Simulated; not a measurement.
# ZrPbO3 (Pm-3m): following an unstable mode, part 2 of 2

Which phase does ZrPbO3 (Pm-3m) fall into along its unstable mode, and how much energy does it gain?

DFT PBEsol, scalar-relativistic, plane waves, PAW; PAW set soft_1.

So far, highest frequency on the path or at a solved wavevector (cm⁻¹): step 2 (response at finite wavevector) 834. Also lowest frequency on the path (cm⁻¹): step 2 -182.

### Step 6. Relaxing from the distorted cell

Starting from the lowest point found, all atoms and the cell are let go, so that strain and other modes of the same symmetry can join in.

The input, input.yaml:

```yaml
crystal:
  lattice:
    - [4.1411716751, 4.1411716751, 0.0]
    - [4.1411716751, 0.0, 4.1411716751]
    - [4.1411716751, 0.0, -4.1411716751]
  atoms:
    - { symbol: Zr, position: [0.0, 0.0, 0.0] }
    - { symbol: Zr, position: [0.0, 0.5, 0.5] }
    - { symbol: Pb, position: [0.5, 0.25, 0.75] }
    - { symbol: Pb, position: [0.5, 0.75, 0.25] }
    - { symbol: O, position: [-0.0546401327, 0.25, 0.3046401327] }
    - { symbol: O, position: [0.0546401327, 0.75, 0.6953598673] }
    - { symbol: O, position: [-0.0546401327, 0.3046401327, 0.8046401327] }
    - { symbol: O, position: [0.0546401327, 0.6953598673, 0.1953598673] }
    - { symbol: O, position: [0.5, 0.8046401327, 0.75] }
    - { symbol: O, position: [0.5, 0.1953598673, 0.25] }
kpoints:
  mp_grid: { grid: [8, 8, 8] }
hamiltonian:
  xc: pbesol
  pseudopotentials: { kind: paw, paw: { folder: soft_1 }, xc_functional: pbe }
scf:
  occupations: { method: fixed }
output:
  forces: true
  stress: true
  eigenvalues: true
  write_density: true
  write_potential: true
  elf: true
  volumetric_format: npy
relax:
  adjacent_minimum: "off"
  f_tol: 0.002
  max_steps: 120
  cell: { stress_tol: 0.03 }
```

On the command line:

```
$ dft run input.yaml --threads 4 --pin off --max-ram 10240MiB --backend cpu --events-out ev --progress --plain --runs-dir out
```

Numbers of over 12 decimals in the logs are rounded to 6 here.

The log of the run:

```text
[...]
Crystal: 10 atoms, lattice volume = 142.036 Å³
Basis set: ecut = 420 eV, 2733 PW (Γ), exchange–correlation on 80×80×80 points (8 copies of the dense FFT grid, shifted against one another)
Bands: 54, of which v1, the nominal top of the filled ones, is band 44 counted from 1 (43 counted from 0)
Symmetry: 12 space group operations
[...]
k-points: 65 of 512
[...]
SCF iter   1: F=—  HF=-35148.627636 eV  |F-HF|=—  |Δ(HF+E_count)|=         —  Δρ=5.17e-2  dr2=6.51e0  ethr=3.10e-3  ⟨swp⟩=4.9  Hψ=11446  notcnv=0  defer=471
[...]
SCF iter   8: F=-35146.517750 eV  HF=-35146.517750 eV  |F-HF|=1.77e-8  |Δ(HF+E_count)|=   1.70e-7  Δρ=5.49e-6  dr2=4.50e-8  ethr=1.14e-10  ⟨swp⟩=17.0  Hψ=30480  notcnv=0
SCF 1 converged in 8 iterations: F = -35146.517750 eV  dr2 = 4.50e-8
[...]
relax step   1: F+E_penalty+E_count = -35146.51774999 eV  Δ(F+E_penalty+E_count) = +0.000e0 eV  max|allowed force component| = 1.197e-1 eV/Å  Δτ_max = 0.0000 Å  P = -2.137 GPa  Ω = 142.036 Å³  (8 SCF iters, dr2 threshold 1.00e-7 eV, accepted)
Crystal: 10 atoms, lattice volume = 138.290 Å³
Basis set: ecut = 420 eV, 2721 PW (Γ), exchange–correlation on 80×80×80 points (8 copies of the dense FFT grid, shifted against one another)
[...]
iter 1 solved again at ethr=2.23e-5 eV; its pass at ethr=3.10e-3 eV (dr2=1.96e-2 eV) is discarded
[...]
SCF iter   6: F=-35146.570716 eV  HF=-35146.570716 eV  |F-HF|=8.50e-9  |Δ(HF+E_count)|=   4.80e-7  Δρ=4.30e-6  dr2=2.14e-8  ethr=7.20e-10  ⟨swp⟩=6.7  Hψ=22477  notcnv=0
SCF 2 converged in 6 iterations: F = -35146.570716 eV  dr2 = 2.14e-8
relax step   2: F+E_penalty+E_count = -35146.57071624 eV  Δ(F+E_penalty+E_count) = -5.297e-2 eV  max|allowed force component| = 5.640e-2 eV/Å  Δτ_max = 0.0539 Å  P = +1.741 GPa  Ω = 138.290 Å³  energy of the carried Pulay correction = +7.756e-3 eV  (6 SCF iters, dr2 threshold 1.00e-6 eV, accepted)
Crystal: 10 atoms, lattice volume = 139.017 Å³
[...]
SCF iter   5: F=-35146.578258 eV  HF=-35146.578258 eV  |F-HF|=4.01e-8  |Δ(HF+E_count)|=   4.01e-7  Δρ=8.73e-6  dr2=9.44e-8  ethr=1.14e-9  ⟨swp⟩=18.6  Hψ=33539  notcnv=0
SCF 3 converged in 5 iterations: F = -35146.578258 eV  dr2 = 9.44e-8
  Residual-converged pass: ⟨swp⟩=1.1  Hψ=3774  notcnv=0  max |occ|·‖R‖ = 7.1e-9 eV (tolerance 1.0e-8 eV)  dr2=9.44e-8  dr2_onsite=1.28e-9  max |Δocc| = 0.0e0
relax step   3: F+E_penalty+E_count = -35146.57825797 eV  Δ(F+E_penalty+E_count) = -7.542e-3 eV  max|allowed force component| = 2.892e-2 eV/Å  Δτ_max = 0.0056 Å  P = +0.888 GPa  Ω = 139.017 Å³  energy of the carried Pulay correction = +6.233e-3 eV  (5 SCF iters, dr2 threshold 1.00e-6 eV, accepted)
[...]
relax step   4: F+E_penalty+E_count = -35146.58053900 eV  Δ(F+E_penalty+E_count) = -2.281e-3 eV  max|allowed force component| = 3.168e-3 eV/Å  Δτ_max = 0.0120 Å  P = -0.082 GPa  Ω = 139.631 Å³  energy of the carried Pulay correction = +4.956e-3 eV  (5 SCF iters, dr2 threshold 1.00e-6 eV, accepted)
[...]
relax step   5: F+E_penalty+E_count = -35146.58067638 eV  Δ(F+E_penalty+E_count) = -1.374e-4 eV  max|allowed force component| = 2.023e-4 eV/Å  Δτ_max = 0.0012 Å  P = -0.001 GPa  Ω = 139.582 Å³  energy of the carried Pulay correction = +5.058e-3 eV  (5 SCF iters, dr2 threshold 2.63e-8 eV, accepted)
[...]
relax step   6: F+E_penalty+E_count = -35146.57627396 eV  Δ(F+E_penalty+E_count) = +4.402e-3 eV  max|allowed force component| = 1.945e-4 eV/Å  Δτ_max = 0.0000 Å  P = -0.063 GPa  Ω = 139.582 Å³  stress off target by 8.44e-2 GPa  SCF on the basis re-selected at this cell (its energy is not comparable with the rows above)  (5 SCF iters)
[...]
relax step   7: F+E_penalty+E_count = -35146.57640574 eV  Δ(F+E_penalty+E_count) = -1.318e-4 eV  max|allowed force component| = 3.375e-5 eV/Å  Δτ_max = 0.0003 Å  P = -0.000 GPa  Ω = 139.525 Å³  energy of the carried Pulay correction = +1.176e-4 eV  (4 SCF iters, dr2 threshold 1.78e-8 eV, accepted)
[...]
SCF iter   5: F=-35146.576237 eV  HF=-35146.576237 eV  |F-HF|=7.28e-12  |Δ(HF+E_count)|=  2.91e-11  Δρ=7.79e-8  dr2=5.83e-12  ethr=1.00e-12  ⟨swp⟩=13.1  Hψ=21692  notcnv=0
SCF 8 converged in 5 iterations: F = -35146.576237 eV  dr2 = 5.83e-12
relax step   8: F+E_penalty+E_count = -35146.57623704 eV  Δ(F+E_penalty+E_count) = +1.687e-4 eV  max|allowed force component| = 3.835e-5 eV/Å  Δτ_max = 0.0000 Å  P = -0.001 GPa  Ω = 139.525 Å³  stress off target by 3.59e-3 GPa  SCF on the basis re-selected at this cell (its energy is not comparable with the rows above)  (5 SCF iters)
[...]
SCF converged after 5 iterations
Free energy (F): -35146.576237 eV
[...]
Internal energy: -35146.576237 eV  (E = F + TS)
E sigma→0 (E₀):  -35146.576237 eV
Fermi energy:    10.294867 eV
[...]
--- Forces (eV/Å), atoms counted from 1 ---
  atom   1  Zr    -0.00000000     0.00000000     0.00000000
  atom   2  Zr    -0.00000000    -0.00000000    -0.00000000
  atom   3  Pb     0.00000000    -0.00000000     0.00000000
  atom   4  Pb    -0.00000000     0.00000000    -0.00000000
  atom   5  O      0.00000000     0.00003835     0.00003835
  atom   6  O     -0.00000000    -0.00003835    -0.00003835
  atom   7  O     -0.00003835     0.00003835     0.00000000
  atom   8  O      0.00003835    -0.00003835    -0.00000000
  atom   9  O     -0.00003835    -0.00000000    -0.00003835
  atom  10  O      0.00003835     0.00000000     0.00003835
  max |Σ_I F_I| component: 2.89e-18 eV/Å
--- Stress (GPa, compression-positive) ---
       -0.001254      -0.001169       0.001169
       -0.001169      -0.001254       0.001169
        0.001169       0.001169      -0.001254
  P = ⅓ Tr σ = -0.0013 GPa (-0.013 kbar)
--- Band table (eV; the first three rows and the last of 65) ---
  k-point 0: bands = [... 40 lower, 9.4495, 9.5340, 9.5340, 9.6980, 13.5650, 13.5709, 13.5709, 16.0844, ... 6 higher]
  k-point 1: bands = [... 40 lower, 9.2607, 9.5268, 9.6063, 9.8096, 13.6902, 13.7091, 13.7208, 15.7613, ... 6 higher]
  k-point 2: bands = [... 40 lower, 9.1080, 9.4482, 9.5784, 9.8681, 13.9816, 14.0049, 14.0873, 14.9643, ... 6 higher]
  k-point 64: bands = [... 40 lower, 8.9739, 8.9739, 9.8663, 9.8663, 13.1590, 13.1590, 15.1642, 15.1642, ... 6 higher]
--- Relaxed structure (6 steps of the walk, 6 accepted, 2 SCFs on fresh bases) ---
  F+E_penalty+E_count = -35146.57623704 eV   max|allowed force component| = 3.835e-5 eV/Å   (the final SCF, on the basis selected at the relaxed cell)
  cell:  # Å, volume = 139.5252 Å³
    - [4.102106, 4.102106, 0.029134]
    - [4.131239, 0.0, 4.131239]
    - [4.102106, -0.029134, -4.102106]
  atoms:
    - { symbol: Zr, position: [0, 0, 1.989759700240108e-19] }
    - { symbol: Zr, position: [-3.1170812458958252e-19, 0.5, 0.500000] }
    - { symbol: Pb, position: [0.5, 0.250000, 0.75] }
    - { symbol: Pb, position: [0.5, 0.75, 0.250000] }
    - { symbol: O, position: [-0.066695, 0.25, 0.316695] }
    - { symbol: O, position: [0.066695, 0.750000, 0.683305] }
    - { symbol: O, position: [-0.066695, 0.316695, 0.816695] }
    - { symbol: O, position: [0.066695, 0.683305, 0.183305] }
    - { symbol: O, position: [0.500000, 0.816695, 0.750000] }
    - { symbol: O, position: [0.500000, 0.183305, 0.250000] }
```

It took 67 s on 4 threads of Intel Xeon Platinum 8259CL at 2.50GHz (Skylake/Cascade Lake), shared host; peak memory 0.83 GiB.

Step by step:

```csv
step,energy less that of the first step (eV),largest force component (eV/Å),pressure (GPa),volume (Å³)
1,0.0000,0.1197,-2.14,142.04
2,-0.0530,0.0564,1.74,138.29
3,-0.0605,0.0289,0.89,139.02
4,-0.0628,0.0032,-0.08,139.63
5,-0.0629,0.0002,0.00,139.58
6*,-0.0585,0.0002,-0.06,139.58
7,-0.0587,0.0000,0.00,139.53
8*,-0.0585,0.0000,0.00,139.53
```

Relaxation steps marked * repeat the geometry before them on a plane-wave basis chosen anew for their cell, so energy and pressure can jump there.

The run keeps the 12 symmetry operations that it works with, so distortions that break them were not tested.

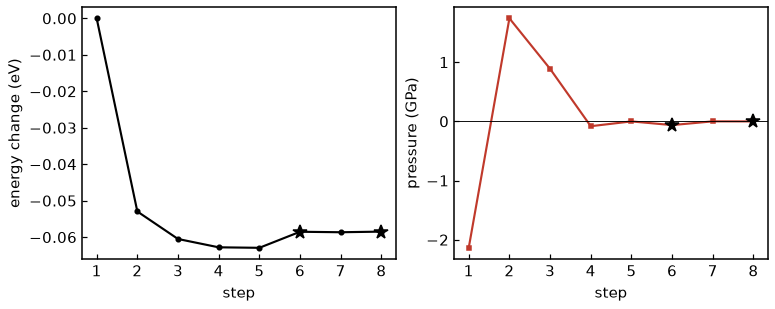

Energy and pressure along the relaxation. Stars mark steps on a basis chosen anew.

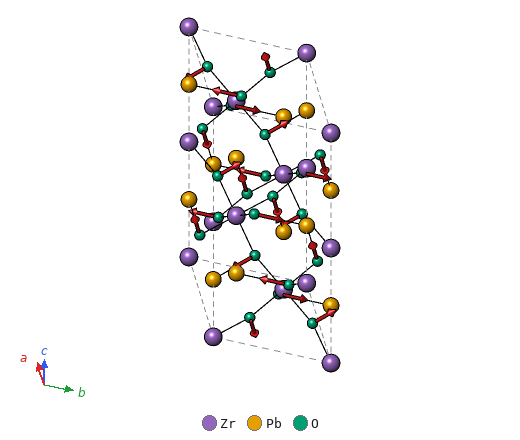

Displacements in the relaxation, exaggerated, measured against the changing cell; the longest in the cell stands for 0.07 Å. Bonds to atoms that aren't drawn are left out. Some periodic images of atoms are drawn too.

```csv
"conventional cell, symmetrised",before,after,change
a (Å),5.857,5.842,-0.2 %
b (Å),5.857,5.842,-0.2 %
c (Å),14.345,14.160,-1.3 %
volume (Å³/atom),14.20,13.95,-1.8 %
```

The atoms that moved most (Å, as changes of fractional coordinates times the final cell):

```csv
atom,dx,dy,dz,length
O7,0.050,-0.050,0.000,0.070
O5,0.000,-0.050,-0.050,0.070
O8,-0.050,0.050,0.000,0.070
O10,-0.050,0.000,-0.050,0.070
O6,0.000,0.050,0.050,0.070
O9,0.050,0.000,0.050,0.070
```

Numbers from this step:

```yaml
pressure: -0.001254 GPa
gap_on_the_k_mesh: 2.691 eV
volume_per_atom: 13.95 Å³
```

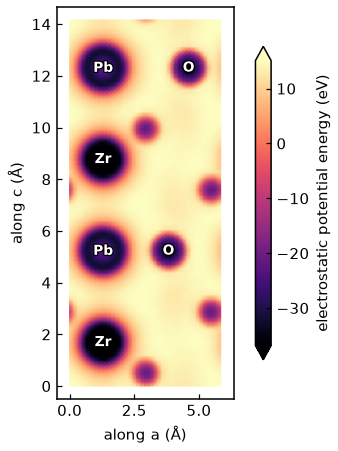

Electrostatic potential energy in the ac plane of the conventional cell at fractional y = 0.000, with atoms of Zr and Pb and O within 0.2 Å of it. With pseudopotentials it is smooth inside the atoms' cores, unlike the true potential. The map starts off the cell's origin, so that atoms lie inside it.

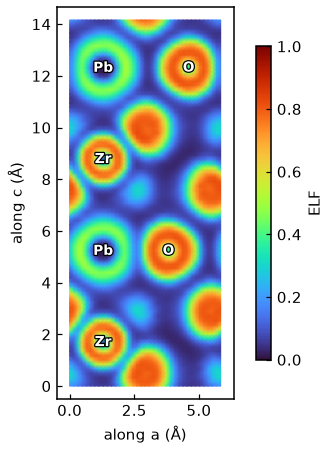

ELF in the ac plane of the conventional cell at fractional y = 0.000, with atoms of Zr and Pb and O within 0.2 Å of it. It is the smooth field of the valence electrons, not physical close to the nuclei. The map starts off the cell's origin, so that atoms lie inside it.

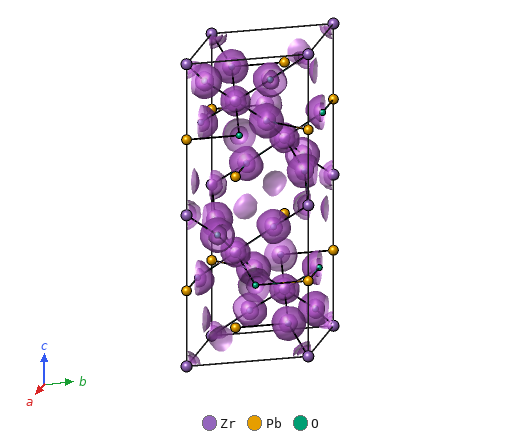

Surface of ELF = 0.75. Bonds to atoms that aren't drawn are left out.

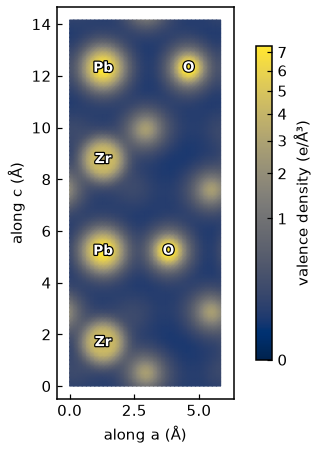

Valence density in the ac plane of the conventional cell at fractional y = 0.000, with atoms of Zr and Pb and O within 0.2 Å of it. It is the smooth field of the valence electrons, not physical close to the nuclei. The map starts off the cell's origin, so that atoms lie inside it. The colour scale is stretched toward low values.

The distorted start has space group R-3c; the relaxation ends in R-3c.

### Step 7. The new phase in its own primitive cell

The relaxed structure is symmetrised, reduced to its primitive cell and relaxed tightly, as its phonons need.

The input, input.yaml:

```yaml
crystal:
  lattice:
    - [2.9212273969, 1.686571424, 4.7198830095]
    - [-2.9212273969, 1.686571424, 4.7198830095]
    - [0.0, -3.373142848, 4.7198830095]
  atoms:
    - { symbol: Zr, position: [0.5, 0.5, 0.5] }
    - { symbol: Zr, position: [0.0, 0.0, 0.0] }
    - { symbol: Pb, position: [0.75, 0.75, 0.75] }
    - { symbol: Pb, position: [0.25, 0.25, 0.25] }
    - { symbol: O, position: [0.75, 0.183304512, 0.316695488] }
    - { symbol: O, position: [0.25, 0.816695488, 0.683304512] }
    - { symbol: O, position: [0.816695488, 0.683304512, 0.25] }
    - { symbol: O, position: [0.183304512, 0.316695488, 0.75] }
    - { symbol: O, position: [0.316695488, 0.75, 0.183304512] }
    - { symbol: O, position: [0.683304512, 0.25, 0.816695488] }
kpoints:
  mp_grid: { grid: [6, 6, 6] }
hamiltonian:
  xc: pbesol
  pseudopotentials: { kind: paw, paw: { folder: soft_1 }, xc_functional: pbe }
scf:
  occupations: { method: fixed }
output:
  forces: true
  stress: true
  eigenvalues: true
relax:
  adjacent_minimum: "off"
  f_tol: 0.001
  max_steps: 60
  cell: { stress_tol: 0.01 }
```

The log of the run:

```text
[...]
Crystal: 10 atoms, lattice volume = 139.525 Å³
Basis set: ecut = 420 eV, 2727 PW (Γ), exchange–correlation on 80×80×80 points (8 copies of the dense FFT grid, shifted against one another)
Bands: 54, of which v1, the nominal top of the filled ones, is band 44 counted from 1 (43 counted from 0)
Symmetry: 12 space group operations
[...]
k-points: 32 of 216
[...]
- { symbol: Pb, position: [0.750000, 0.750000, 0.750000] }
    - { symbol: Pb, position: [0.250000, 0.250000, 0.250000] }
    - { symbol: O, position: [0.75, 0.183305, 0.316695] }
    - { symbol: O, position: [0.250000, 0.816695, 0.683304512] }
    - { symbol: O, position: [0.816695488, 0.683305, 0.250000] }
    - { symbol: O, position: [0.183305, 0.316695, 0.75] }
    - { symbol: O, position: [0.316695, 0.75, 0.183305] }
    - { symbol: O, position: [0.683304512, 0.250000, 0.816695488] }
[key lines of the parts left out:]
SCF converged after 5 iterations
Free energy (F): -35146.576371 eV
Fermi energy:    10.294878 eV
P = ⅓ Tr σ = -0.0010 GPa (-0.010 kbar)
```

The job ended after 9.5 s (4 threads; peak memory 0.69 GiB).

Little changed from the start: no atom moved by 0.005 Å and no cell edge by 0.1 %.

Numbers from this step:

| Item | Value |
| --- | --- |
| pressure | -0.001008 GPa |
| direct gap on mesh | 2.691 eV |

The largest force component left is 0.045 meV/Å and the pressure is -0.001 GPa, within the tolerances set. The cell now holds 13.95 Å³/atom.

### Step 8. Summary of results

* unstable mode of the parent: q = (-0.5, -0.5, -0.5), 182i cm⁻¹
* depth at the lowest point sampled: 37.4 meV/atom
* largest atomic shift at that point: 0.32 Å
* space group reached (within 0.01 Å): R-3c
* energy gained over the parent (first relaxation, on the mesh of the frozen mode): 43.3 meV/atom
* volume per atom, phase reached: 14.0 Å³
* gap on the k-mesh, phase reached: 2.69 eV

In words: Along this mode the structure falls into R-3c, 43.3 meV/atom below the parent. At the parent's cell the well is 37.45 meV/atom deep on the steps tried, with its lowest point at a shift of 0.32 Å. Relaxing atoms and cell changes the gain by +5.85 meV/atom against the lowest step (energies at zero smearing). The modes of the phase reached were not computed on this path. Of the 4 patterns followed to their end from this parent, this one ends 3.04 meV/atom above the lowest, Imma. Each path keeps the symmetry of its pattern, so a lower phase may lie along a pattern not tried. The q mesh stands for a supercell only 8.3 Å across, so branches between the solved wavevectors are rough. Spin-orbit coupling is left out, which can matter for the heavy elements here. The PAW files were made for PBE and serve the other functionals too.

[Logs are printed without paths, hosts, clocks, repeated set-up lines and the standing remarks that a program may print on its own settings, such as how far it seeks lower states.]

[Hosts, paths, dates, database ids (printed as entryN), source tags and the programs' standing remarks are cut or masked in the printed files.]
